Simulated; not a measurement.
# CrTlS₂: which moments are parallel?

CrTlS₂ (space group R3m, No. 160). Collinear spins, PBEsol+U. Red arrows stand for moments up, blue ones for moments down; the arrows' direction in space is only a way to draw them. Other atoms are drawn small. Thin lines mark a cell that repeats in the calculation.

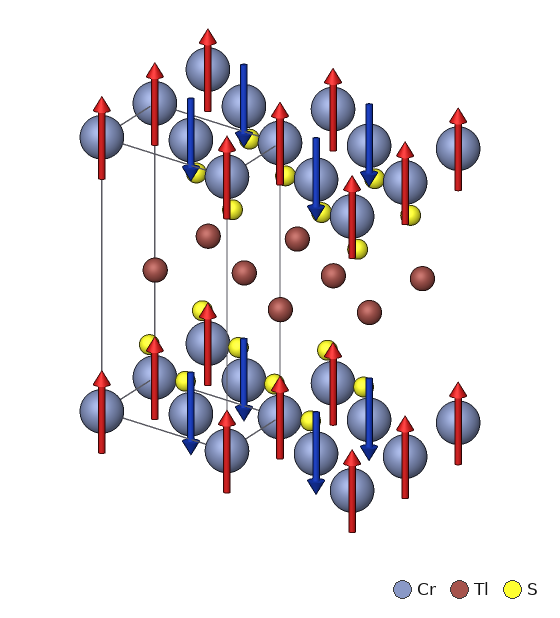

The Cr atoms carry 2.84 μB each, as the program attributes them to the atoms. Counted once each, as many moments point up as down, so the order is antiferromagnetic; the picture shows some atoms more than once. Seen from any one Cr atom, of the 6 Cr at 3.54 Å, 2 are parallel and 4 antiparallel; of the 6 Cr at 6.13 Å, 2 are parallel and 4 antiparallel. One run doesn't tell whether another order has a lower energy.

Run time: 38 s on 4 threads of Arm Neoverse V2, shared host (SCF, PBEsol+U, spin-polarised, TlCrS2, 8 atoms, k-mesh 10×10×5, cutoff 420 eV).
